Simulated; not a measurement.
**A Fermi-surface study of TcRh (space group P-6m2, No. 187)**

The calculation's input:

```yaml
crystal:
  lattice:
    - [2.72205538, 0.0, 0.0]
    - [-1.36102769, 2.35736911, 0.0]
    - [0.0, 0.0, 4.33112609]
  atoms:
    - { symbol: Tc, position: [0.66666667, 0.33333333, 0.0] }
    - { symbol: Rh, position: [0.0, 0.0, 0.5] }
basis:
  ecutwfc: 420
kpoints:
  mp_grid: { grid: [18, 18, 10] }
hamiltonian:
  xc: pbesol
scf:
  occupations: { method: gaussian, width: 0.05 }
output:
  forces: true
  eigenvalues: true
  eigenstates:
    nscf_kmesh: { grid: [30, 30, 16] }
    top_band: c6
    de_dk: true
    localisation: true
  stress: true
checkpoint:
  write: ck
  compress: false
  write_wavefunctions: false
  write_every: 100000
```

Launched as:

```sh
dft run input.yaml --threads 1 --pin off --max-ram 3072MiB --backend cpu --events-out ev --progress --plain --runs-dir out
```

Theory: DFT PBEsol, scalar-relativistic, plane waves, PAW; levels and slopes on a dense k mesh at the converged density. No spin polarisation. Mesh 30×30×16, interpolated with the band slopes. The geometry was not relaxed (residual pressure −5 GPa). The cell comes from a database of computed structures, not from a measurement.

## 1. The sheets

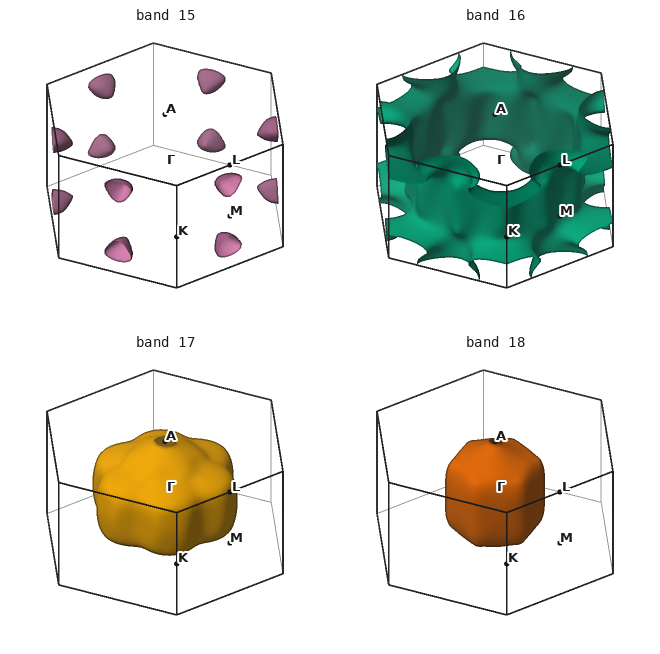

Computed Fermi surface of this crystal. Each panel holds one band. The brighter face of a sheet looks towards empty states.

> Summarise the topology of this Fermi surface.

Four bands cross the Fermi level; this is a three-dimensional metal.

Band 15: six hole pockets on the L–M line (each 0.24 % of the zone).
Band 16: a multiply connected open sheet, with filled and empty regions both running through the repeated zones in all directions (the band is filled at Γ, A and H and empty at K, M and L).
Band 17: one open electron tube parallel to Γ–A.
Band 18: one hole pocket centred at Γ (0.49 % of the zone) and one open electron tube parallel to Γ–A.
A pocket cut by a face of the zone is counted once with the part on the opposite face.
The shape of the surface of band 17 and band 18 changes its kind within 0.04 eV of this level, so small parts may appear, vanish, join or separate.

> How large are the density of states and the plasma frequency?

The density of states at the Fermi level is 1.8 states/eV per primitive cell. The intraband plasma frequencies along the cartesian axes x, y and z of the cell as given are 7.5, 7.5 and 7.1 eV.

## 2. Weight on the atoms

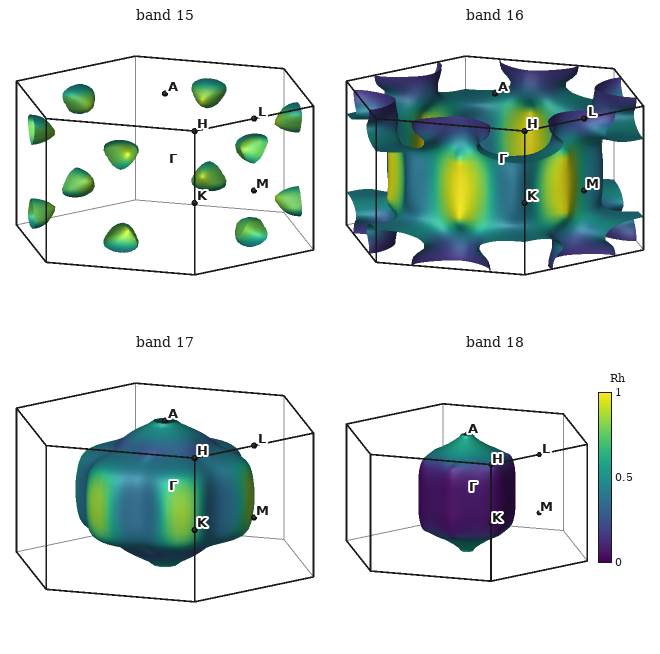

Fermi surface of this crystal, coloured by the weight of the states on Rh (Voronoi cells).

> How much Rh character do the sheets have, and what else?

Band 15: Rh (69 %) and Tc (31 %). Band 16: Tc (50 %) and Rh (50 %). Band 17: Tc (53 %) and Rh (47 %). Band 18: Tc (71 %) and Rh (29 %).

## 3. Cuts and bands

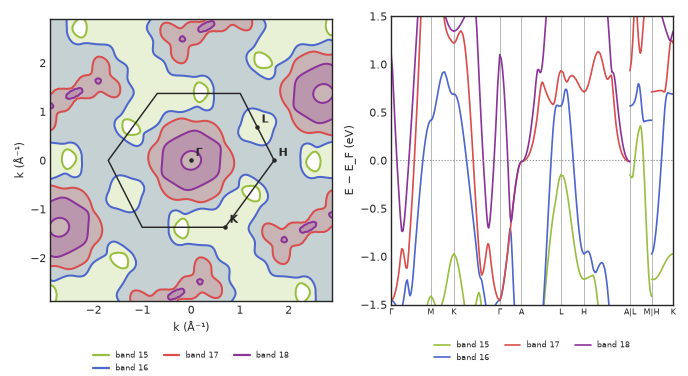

This crystal: cut through the Fermi surface in the plane through Γ, H and L, filled states shaded, and the bands that cross the Fermi level.

> For each band, read its level at the labelled points (eV from the Fermi level).

```csv
band,Γ,A,K,H,M,L
band 15,below,below,−0.97,−1.24,−1.42,−0.15
band 16,−1.46,below,+0.69,−0.97,+0.42,+0.57
band 17,−1.46,−0.01,+1.22,+0.71,above,+0.93
band 18,+1.10,−0.01,+1.34,above,above,above
```

Negative values are filled states; "above" and "below" lie outside the plotted window.

## 4. Speeds

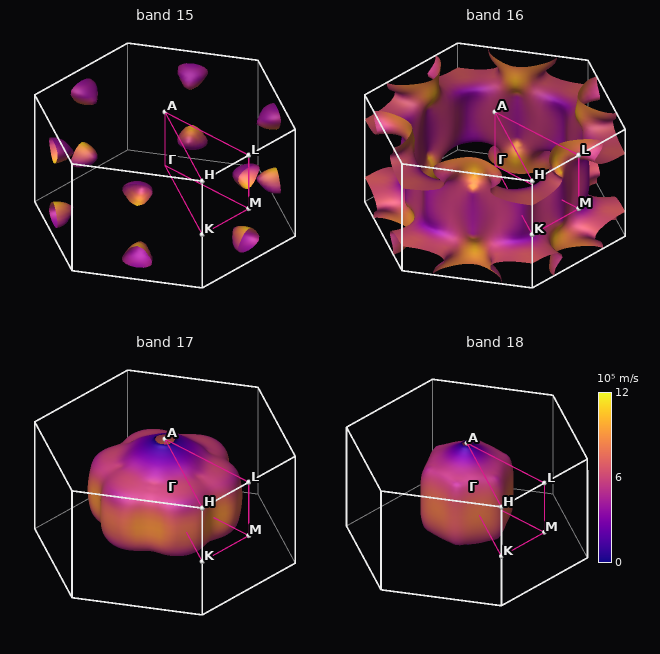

Fermi surface of this crystal, coloured by the Fermi speed.

> How fast are the electrons on each sheet?

Band 15: 4.2 to 11 × 10⁵ m/s over most of the sheet, 5.4 × 10⁵ m/s on average over states. Band 16: 3.9 to 9.2 × 10⁵ m/s over most of the sheet, 5.9 × 10⁵ m/s on average over states. Band 17: 1.7 to 8.9 × 10⁵ m/s over most of the sheet, 4.8 × 10⁵ m/s on average over states. Band 18: 2.6 to 8.5 × 10⁵ m/s over most of the sheet, 5.5 × 10⁵ m/s on average over states.

Spin-orbit coupling is left out; with Tc and Rh it can split, shift or remove sheets. Necks and pockets thinner than about two mesh steps aren't resolved, so separate pockets may in truth be joined.

The run (self-consistency and the dense mesh) took 23 s on 1 thread of Intel(R) Xeon(R) 6975P-C (Granite Rapids), with other jobs on the host, peak memory 0.55 GiB.
